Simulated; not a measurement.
**Charge state +1 of Ba_Ca-F_O in CaO (Fm-3m)**

Wanted: the geometry of Ba_Ca-F_O at charge +1 in CaO (Fm-3m), and the states that it brings. We take a cell of 54 host atoms with 1 Ca and 1 O taken out and 1 Ba and 1 F put in.

Program: an electronic-structure code. Level of theory: plane-wave PAW DFT, r2SCAN; relaxation and single points of a defect supercell at fixed charge in a uniform background. Results are calculated unless marked as measured.

## 1. Starting point

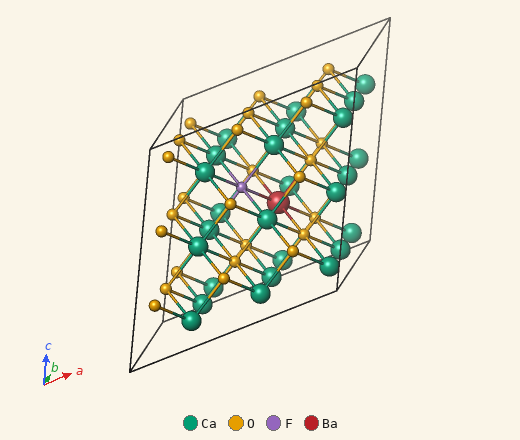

The starting structure, seen slightly off an axis (calcium teal, oxygen orange, fluorine purple, barium red).

The cell holds 54 atoms: 26 Ca, 26 O, 1 F and 1 Ba. Its edges and angles: a = 10.173 Å, b = 10.173 Å, c = 10.173 Å, α = 60.0°, β = 60.0°, γ = 60.0°. It derives from CaO (space group Fm-3m). Nearest the centre at fractional (0.583, 0.583, 0.417): Ba51 at 1.20 Å, F28 at 1.20 Å, O44 at 2.68 Å, O32 at 2.68 Å, O34 at 2.68 Å, O46 at 2.68 Å, Ca35 at 2.68 Å, Ca47 at 2.68 Å. The cell carries charge +1.

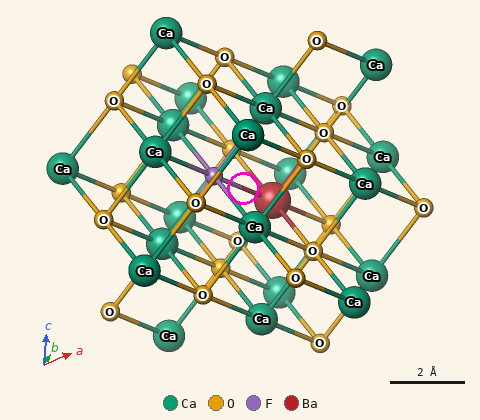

The atoms within 5 Å of the centre. A ring marks the centre wherever it is empty.

As a file:

```xyz
54
Lattice="0.0000 7.1931 7.1931 7.1931 0.0000 7.1931 7.1931 7.1931 0.0000" Properties=species:S:1:pos:R:3 pbc="T T T"
Ca    0.0000    0.0000    0.0000
O     2.3977    2.3977    2.3977
Ca    2.3977    2.3977    0.0000
O     4.7954    4.7954    2.3977
Ca    4.7954    4.7954    0.0000
O     7.1931    7.1931    2.3977
Ca    2.3977    0.0000    2.3977
O     4.7954    2.3977    4.7954
Ca    4.7954    2.3977    2.3977
O     7.1931    4.7954    4.7954
Ca    7.1931    4.7954    2.3977
O     9.5908    7.1931    4.7954
Ca    4.7954    0.0000    4.7954
O     7.1931    2.3977    7.1931
Ca    7.1931    2.3977    4.7954
O     9.5908    4.7954    7.1931
Ca    9.5908    4.7954    4.7954
O    11.9885    7.1931    7.1931
Ca    0.0000    2.3977    2.3977
O     2.3977    4.7954    4.7954
Ca    2.3977    4.7954    2.3977
O     4.7954    7.1931    4.7954
Ca    4.7954    7.1931    2.3977
O     7.1931    9.5908    4.7954
Ca    2.3977    2.3977    4.7954
O     4.7954    4.7954    7.1931
Ca    4.7954    4.7954    4.7954
F     7.1931    7.1931    7.1931
Ca    7.1931    7.1931    4.7954
O     9.5908    9.5908    7.1931
Ca    4.7954    2.3977    7.1931
O     7.1931    4.7954    9.5908
Ca    7.1931    4.7954    7.1931
O     9.5908    7.1931    9.5908
Ca    9.5908    7.1931    7.1931
O    11.9885    9.5908    9.5908
Ca    0.0000    4.7954    4.7954
O     2.3977    7.1931    7.1931
Ca    2.3977    7.1931    4.7954
O     4.7954    9.5908    7.1931
Ca    4.7954    9.5908    4.7954
O     7.1931   11.9885    7.1931
Ca    2.3977    4.7954    7.1931
O     4.7954    7.1931    9.5908
Ca    4.7954    7.1931    7.1931
O     7.1931    9.5908    9.5908
Ca    7.1931    9.5908    7.1931
O     9.5908   11.9885    9.5908
Ca    4.7954    4.7954    9.5908
O     7.1931    7.1931   11.9885
Ba    7.1931    7.1931    9.5908
O     9.5908    9.5908   11.9885
Ca    9.5908    9.5908    9.5908
O    11.9885   11.9885   11.9885
```

Screening for the image-charge correction: ε∞ = 3.85, ε0 = 16.67, computed on the host (DFPT, PBEsol, on the r2SCAN cell), and a cell off the functional's own equilibrium shifts the ionic part.

The cell's shortest repeat is 10.2 Å.

## 2. Relaxing the atoms, r2SCAN

Each atom starts 0.05 Å or so off its site in a random direction: a symmetric start keeps its symmetry, and would miss off-centre moves and Jahn–Teller distortions. Forces are taken at one point at (¼, ¼, ¼). The cell holds 1 electron fewer than the neutral one, with a uniform background that keeps it neutral on the whole.

qp1.relax/input.yaml

```yaml
crystal:
  lattice:
    - [0.0, 2.39769239, 2.39769239]
    - [2.39769239, 0.0, 2.39769239]
    - [2.39769239, 2.39769239, 0.0]
  atoms:
    - { symbol: Ca, position: [0.0, 0.0, 0.0] }
    - { symbol: O, position: [0.5, 0.5, 0.5] }
  supercell: [3, 3, 3]
  defects:
    - { substitution: { at: 50, symbol: Ba } }
    - { substitution: { at: 27, symbol: F } }
total_charge: 1
basis:
  ecutwfc: 500
  xc_grid: 2
hamiltonian:
  xc: r2scan
  pseudopotentials: { kind: paw, paw: { folder: soft_1 } }
kpoints:
  mp_grid: { grid: [1, 1, 1], shift: [0.25, 0.25, 0.25] }
scf:
  occupations: { method: fixed }
  max_iter: 80
output:
  forces: true
  charged_corrections:
    epsilon: 3.85
    static_epsilon: 16.67
    defect_position: [0.583333, 0.583333, 0.416667]
relax:
  f_tol: 0.02
  max_steps: 80
  random_displacement: { amplitude: 0.05, seed: 2161 }
checkpoint:
  write: "../qp1.relax.run"
  compress: false
  write_wavefunctions: true
  write_every: 100000
```

Command:

```sh
dft run input.yaml --threads 4 --pin off --max-ram 15073MiB --backend cpu --events-out ev --progress --plain --runs-dir out
```

Numbers of over 12 decimals in the logs are rounded to 6 here.

What it wrote:

```text
[... repeated set-up lines and file paths are left out, and long positions are rounded to six places ...]
Engine: dft, aarch64-unknown-linux-gnu
Pseudopotentials: kind: paw
Pseudopotential: Ca, paw, valence charge 10, recommended cutoff 500 eV (meta_gga), soft_1/Ca.paw
Pseudopotential: O, paw, valence charge 6, recommended cutoff 500 eV (meta_gga), soft_1/O.paw
Pseudopotential: F, paw, valence charge 7, recommended cutoff 500 eV (meta_gga), soft_1/F.paw
Pseudopotential: Ba, paw, valence charge 10, recommended cutoff 500 eV (meta_gga), soft_1/Ba.paw
Functional definition: r2SCAN
  parameter k0 = 0.174
  parameter k1 = 0.065
  parameter a1 = 4.9479
  exchange = r2scan_x(k0 = k0, k1 = k1, a1 = a1)
  correlation = r2scan_c
Crystal: 54 atoms, lattice volume = 744.345 Å³
Basis set: ecut = 500 eV, 18883 PW (Γ), exchange–correlation on 150×150×150 points (8 copies of the dense FFT grid, shifted against one another)
Bands: 270, of which v1, the nominal top of the filled ones, is band 216 counted from 1 (215 counted from 0)
Symmetry: 1 space group operations
k-points: 1
Non-local potential: Ca, projectors of the file, l = 0: 3, l = 1: 2, l = 2: 2
Non-local potential: O, projectors of the file, l = 0: 2, l = 1: 2, l = 2: 1
Non-local potential: F, projectors of the file, l = 0: 2, l = 1: 2, l = 2: 1
Non-local potential: Ba, projectors of the file, l = 0: 3, l = 1: 2, l = 2: 2, l = 3: 2
PAW form: soft (Blöchl's): semilocal exchange-correlation on the pseudo side does not see the compensation charge
PAW frozen core: Ca, regenerated for the run's functional (the file was generated under x = pbe(κ = 0.804, μ = 0.219515), c = pbe(β = 0.066725))
PAW frozen core: O, regenerated for the run's functional (the file was generated under x = pbe(κ = 0.804, μ = 0.219515), c = pbe(β = 0.066725))
PAW frozen core: F, regenerated for the run's functional (the file was generated under x = pbe(κ = 0.804, μ = 0.219515), c = pbe(β = 0.066725))
PAW frozen core: Ba, regenerated for the run's functional (the file was generated under x = pbe(κ = 0.804, μ = 0.219515), c = pbe(β = 0.066725))
PAW one-centre angular grid: Ca, 302 points (default); XC on 160 Gauss nodes
PAW one-centre angular grid: O, 302 points (default); XC on 160 Gauss nodes
PAW one-centre angular grid: F, 302 points (default); XC on 160 Gauss nodes
PAW one-centre angular grid: Ba, 302 points (default); XC on 160 Gauss nodes
Initial density: superposition of atomic densities (chi_scale 0.1, normalization cell, long waves kept (reshape's long-wave potential 0.15 eV rms))
Initial wavefunctions: pseudopotential atomic-orbital guess
Functional: x = r2scan, c = r2scan; τ floored in thin density (d = 2e-4 eV/Å³)
SCF iter   1: F=—  HF=-69044.874090 eV  |F-HF|=—  |Δ(HF+E_count)|=         —  Δρ=1.13e-1  dr2=9.90e1  dr2_τ=2.31e0  ethr=3.10e-3  ⟨swp⟩=5.0  Hψ=830  notcnv=0  defer=54
preconditioner: auto → Resta (q_TF=auto, 2.492 Å⁻¹)  ε∞=3.1  [insulator: Δε(μ)=1.173 eV  Ē_g=18.307 eV  n_scr=180 (ndim 8)  ℏωp=26.5 eV  f_vac=0.000  ε∞_Penn≈3.1]
SCF iter   2: F=—  HF=-69032.136981 eV  |F-HF|=—  |Δ(HF+E_count)|=    1.27e1  Δρ=5.50e-2  dr2=1.72e1  dr2_τ=2.47e0  ethr=3.10e-3  ⟨swp⟩=8.0  Hψ=904  notcnv=0  defer=51
SCF iter   3: F=—  HF=-69030.037083 eV  |F-HF|=—  |Δ(HF+E_count)|=    2.10e0  Δρ=2.18e-2  dr2=3.69e0  dr2_τ=2.01e-1  ethr=3.10e-3  ⟨swp⟩=2.0  Hψ=482  notcnv=0  defer=51
SCF iter   4: F=—  HF=-69030.933329 eV  |F-HF|=—  |Δ(HF+E_count)|=   8.96e-1  Δρ=8.36e-3  dr2=4.62e-1  dr2_τ=3.49e-2  ethr=8.54e-4  ⟨swp⟩=5.0  Hψ=513  notcnv=0  defer=51
SCF iter   5: F=—  HF=-69030.903503 eV  |F-HF|=—  |Δ(HF+E_count)|=   2.98e-2  Δρ=5.36e-3  dr2=1.50e-1  dr2_τ=1.95e-2  ethr=1.07e-4  ⟨swp⟩=5.0  Hψ=487  notcnv=0  defer=52
SCF iter   6: F=—  HF=-69030.873596 eV  |F-HF|=—  |Δ(HF+E_count)|=   2.99e-2  Δρ=7.18e-4  dr2=3.30e-3  dr2_τ=3.48e-4  ethr=3.48e-5  ⟨swp⟩=2.0  Hψ=480  notcnv=0  defer=52
SCF iter   7: F=—  HF=-69030.876301 eV  |F-HF|=—  |Δ(HF+E_count)|=   2.70e-3  Δρ=1.71e-4  dr2=2.31e-4  dr2_τ=2.25e-5  ethr=7.64e-7  ⟨swp⟩=2.0  Hψ=438  notcnv=0  defer=52
SCF iter   8: F=—  HF=-69030.876306 eV  |F-HF|=—  |Δ(HF+E_count)|=   5.35e-6  Δρ=1.33e-4  dr2=1.10e-4  dr2_τ=1.18e-5  ethr=5.35e-8  ⟨swp⟩=2.0  Hψ=410  notcnv=0  defer=52
SCF iter   9: F=-69030.876283 eV  HF=-69030.876284 eV  |F-HF|=2.96e-7  |Δ(HF+E_count)|=   2.22e-5  Δρ=2.16e-5  dr2=3.13e-6  dr2_τ=3.67e-7  ethr=2.31e-9  ⟨swp⟩=3.0  Hψ=835  notcnv=0
SCF 1 converged in 9 iterations: F = -69030.876283 eV  dr2 = 3.13e-6
  greatest PAW one-centre occupation: 0.995 electrons in one spin orbital (limit 2), on the Ca atom at site 18 (counted from 0), in its partial waves of l = 0
relax step   1: F+E_penalty+E_count = -69030.87628346 eV  Δ(F+E_penalty+E_count) = +0.000e0 eV  max|allowed force component| = 3.026e0 eV/Å  Δτ_max = 0.0000 Å  (9 SCF iters, dr2 threshold 1.00e-5 eV, accepted)
[... the SCF cycles and remarks between the steps are left out from here to the last step ...]
relax step   2: F+E_penalty+E_count = -69032.72350204 eV  Δ(F+E_penalty+E_count) = -1.847e0 eV  max|allowed force component| = 5.802e-1 eV/Å  Δτ_max = 0.1993 Å  (6 SCF iters, dr2 threshold 1.00e-4 eV, accepted)
relax step   3: F+E_penalty+E_count = -69032.89671284 eV  Δ(F+E_penalty+E_count) = -1.732e-1 eV  max|allowed force component| = 9.568e-2 eV/Å  Δτ_max = 0.0452 Å  (6 SCF iters, dr2 threshold 2.10e-5 eV, accepted)
relax step   4: F+E_penalty+E_count = -69032.89792588 eV  Δ(F+E_penalty+E_count) = -1.213e-3 eV  max|allowed force component| = 1.692e-2 eV/Å  Δτ_max = 0.0153 Å  (6 SCF iters, dr2 threshold 5.72e-7 eV, accepted)
iter 1 solved again at ethr=2.19e-11 eV; its pass at ethr=3.10e-3 eV (dr2=9.48e-8 eV) is discarded
SCF iter   1: F=—  HF=-69032.897926 eV  |F-HF|=—  |Δ(HF+E_count)|=         —  Δρ=4.51e-6  dr2=9.49e-8  dr2_τ=1.29e-8  ethr=2.19e-11  ⟨swp⟩=1.0  Hψ=656  notcnv=0  defer=48
SCF iter   2: F=-69032.897926 eV  HF=-69032.897926 eV  |F-HF|=9.62e-9  |Δ(HF+E_count)|=   1.16e-8  Δρ=2.18e-6  dr2=2.29e-8  dr2_τ=2.88e-9  ethr=2.19e-11  ⟨swp⟩=4.0  Hψ=747  notcnv=0
SCF 5 converged in 2 iterations: F = -69032.897926 eV  dr2 = 2.29e-8
relax step   5: F+E_penalty+E_count = -69032.89792591 eV  Δ(F+E_penalty+E_count) = -2.648e-8 eV  max|allowed force component| = 1.694e-2 eV/Å  Δτ_max = 0.0000 Å  (2 SCF iters, accepted)
NSCF: frozen V_eff on 1 k-points
the band table was solved once a step of the walk had ended and its energy, with any forces and stress, was formed, with the checks that follow a solve (1240 applications of the Hamiltonian). They found nothing against the state; [...]
iter 1 solved again at ethr=5.32e-12 eV; its pass at ethr=3.10e-3 eV (dr2=2.30e-8 eV) is discarded
SCF iter   1: F=—  HF=-69032.897926 eV  |F-HF|=—  |Δ(HF+E_count)|=         —  Δρ=2.18e-6  dr2=2.30e-8  dr2_τ=2.88e-9  ethr=5.32e-12  ⟨swp⟩=1.0  Hψ=751  notcnv=0
SCF iter   2: F=-69032.897926 eV  HF=-69032.897926 eV  |F-HF|=4.73e-9  |Δ(HF+E_count)|=   7.31e-9  Δρ=1.28e-6  dr2=8.60e-9  dr2_τ=7.81e-10  ethr=5.31e-12  ⟨swp⟩=3.0  Hψ=566  notcnv=0
SCF 6 converged in 2 iterations: F = -69032.897926 eV  dr2 = 8.60e-9
NSCF: frozen V_eff on 1 k-points
the band table was solved once a step of the walk had ended and its energy, with any forces and stress, was formed, with the checks that follow a solve (880 applications of the Hamiltonian). They found nothing against the state; [...]
SCF converged after 2 iterations
Free energy (F): -69032.897926 eV
Harris-Foulkes:  -69032.897926 eV  (|F-HF|=4.73e-9)
Internal energy: -69032.897926 eV  (E = F + TS)
E sigma→0 (E₀):  -69032.897926 eV
Fermi energy:    7.702668 eV
--- Per-component energies (eV) ---
  E_band       = -2873.985289
  E_kinetic    = 11460.773503
  E_local      = -23811.527652  (includes V_loc(G=0)·N_el)
  E_nonlocal   = 3853.518707
  E_hartree    = 7955.287297
  E_xc         = -5463.126737
  E_vxc        = -7659.597106  (∫ρ·V_xc dr)
  E_paw        = -32363.948324  (= ΣΔE_a)
  E_vpaw       = -3097.466665  (= ΣTr[D̂ρ^β])
  E_aug_tail   = 0.007270  (compensation charges beyond the density's cutoff)
  E_vtau       = 469.731983  (kinetic-family band-sum trace: ∫τ·v_τ [+ j·A + Jᵃ·Aᵃ] dr)
  E_ewald      = -30657.353243
  E_core_change = -6.528746  (= ΣΔE_core)
  E_smearing   = -0.000000  (= −TS)
  E_closure    = -0.000000  (closes the sum)
  E_deformation_potential = 19.668102  (in the stress; not in F)
  Σ components = -69032.897926   (vs F -69032.897926, Δ=0.00e0)
--- Forces (eV/Å), atoms counted from 1 ---
  atom   1  Ca     0.00034682     0.00043455     0.00233033
  atom   2  O      0.00068061     0.00185108    -0.00081397
  [... 25 atoms left out ...]
  atom  28  F     -0.00040491    -0.00211170     0.01572506
  [... 3 atoms left out ...]
  atom  32  O     -0.00017868     0.00675335     0.00046535
  atom  33  Ca     0.00024974     0.00250351    -0.00659805
  atom  34  O     -0.00542439    -0.00032711     0.00035007
  atom  35  Ca    -0.00129907     0.00066001    -0.00557609
  [... 8 atoms left out ...]
  atom  44  O      0.00646033     0.00034693     0.00160068
  atom  45  Ca     0.00127379     0.00015516    -0.00610643
  atom  46  O     -0.00023913    -0.00571313     0.00187214
  atom  47  Ca     0.00021927    -0.00131769    -0.00518387
  [... 3 atoms left out ...]
  atom  51  Ba     0.00046677     0.00156892     0.00587146
  [... 3 atoms left out ...]
  max |Σ_I F_I| component: 6.10e-2 eV/Å
--- Charged-cell corrections in eV (Makov–Payne, q = +1.000 e, ε = 16.670) ---
  F (periodic)     = -69032.897926  (uncorrected; the corrections below are reported, never added to it)
  E_corr1          = +0.137647  (monopole, q²α_M/2εL)
  F Makov-Payne    = -69032.760279  (F + E_corr1; no measured alignment; for a localised charge, not one spread in a band: unchecked)
  no potential alignment in this run, which stands beside a crystal: run the host's input off dft write-host-input, and read the two finished runs by dft place-levels (neither reads a slab, a wire or a sheet, whose cell leaves a vacuum)
--- Band table (eV) ---
  k-point 0: bands = ["-31.4566", "-31.4427", "-31.4413", "-31.4302", [... 262 left out ...] "16.1311", "16.1417", "16.1475", "16.1714"]
--- Relaxed structure (5 steps of the walk, 5 accepted, 0 SCFs on fresh bases) ---
  F+E_penalty+E_count = -69032.89792591 eV   max|allowed force component| = 1.694e-2 eV/Å
  atoms:
    - { symbol: Ca, position: [0.001368, 0.000605, -0.000708] }
    - { symbol: O, position: [0.167200, 0.166471, 0.166918] }
    [... 25 atoms left out ...]
    - { symbol: F, position: [0.486566, 0.485763, 0.514104] }
    [... 3 atoms left out ...]
    - { symbol: O, position: [0.489516, 0.842117, 0.157776] }
    - { symbol: Ca, position: [0.324837, 0.673928, 0.325893] }
    - { symbol: O, position: [0.489496, 0.842078, 0.511004] }
    - { symbol: Ca, position: [0.324867, 0.673918, 0.675728] }
    [... 8 atoms left out ...]
    - { symbol: O, position: [0.842820, 0.488809, 0.157810] }
    - { symbol: Ca, position: [0.674668, 0.324108, 0.325929] }
    - { symbol: O, position: [0.842770, 0.488765, 0.510989] }
    - { symbol: Ca, position: [0.674672, 0.324115, 0.675716] }
    [... 3 atoms left out ...]
    - { symbol: Ba, position: [0.668420, 0.667760, 0.332129] }
    [... 3 atoms left out ...]
```

Wall time 81 s (4 threads of Arm Neoverse V2, shared host); peak memory 1.9 GiB.

Relaxation path:

```csv
step,energy less that of the first step (eV),largest force component (eV/Å)
1,0.0000,3.0263
2,-1.8472,0.5802
3,-2.0204,0.0957
4,-2.0216,0.0169
5,-2.0216,0.0169
```

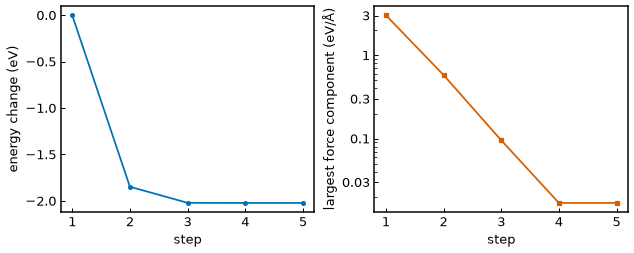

Energy and largest force along the relaxation.

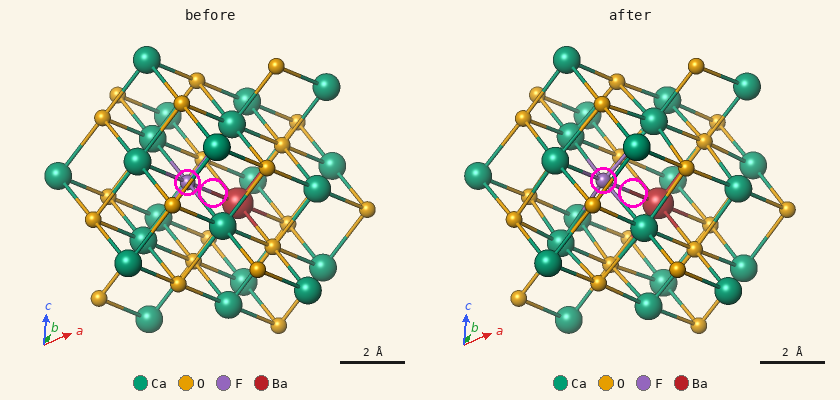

Before and after: the atoms that start within 5 Å of the centre. F28, which moves most, is ringed if it is among them. A ring with no atom in it marks the empty centre.

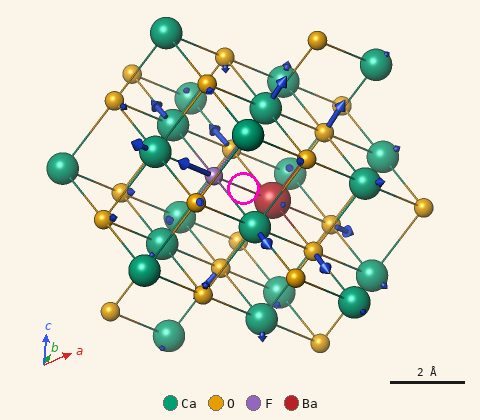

Displacements in the relaxation from the typed sites near the centre, exaggerated, the mean shift taken out; the longest in the cell stands for 0.20 Å. A ring marks the centre wherever it is empty.

The atoms that moved most (Å, from the sites as typed, ahead of the random displacement, the mean shift of all atoms taken out):

| atom | dx | dy | dz | length |
| --- | --- | --- | --- | --- |
| F28 | 0.000 | 0.001 | -0.203 | 0.203 |
| O32 | 0.001 | -0.144 | -0.016 | 0.144 |
| O34 | 0.143 | -0.001 | -0.016 | 0.144 |
| O44 | -0.143 | 0.000 | -0.016 | 0.144 |
| O46 | 0.000 | 0.143 | -0.017 | 0.144 |
| Ca33 | 0.000 | -0.119 | -0.012 | 0.119 |
| Ca35 | 0.119 | 0.000 | -0.012 | 0.119 |
| Ca47 | 0.000 | 0.119 | -0.012 | 0.119 |

The largest force component ends at 0.0169 eV/Å, within the tolerance of 0.02 eV/Å. The energy fell by 2.02 eV, counted from the randomly displaced start.

Neighbours of the ideal centre at the end:

| atom | distance (Å) |
| --- | --- |
| Ba51 | 1.219 |
| F28 | 1.398 |
| Ca33 | 2.788 |
| Ca35 | 2.790 |
| Ca45 | 2.792 |
| Ca47 | 2.795 |
| O32 | 2.801 |
| O34 | 2.803 |
| O44 | 2.805 |
| O46 | 2.807 |

(Continued in part 2 of 2.)

[Logs are printed without paths, hosts, clocks, repeated set-up lines and the standing remarks that a program may print on its own settings, such as how far it seeks lower states.]

[Hosts, paths, dates, database ids (printed as entryN), source tags and the programs' standing remarks are cut or masked in the printed files.]

[A defect's name tells the site on which it was built; relaxed atoms can leave that site.]

[For some hosts the program warned that the k-mesh of the response run may be too coarse for force constants and the static dielectric constant; such warnings are not shown here.]
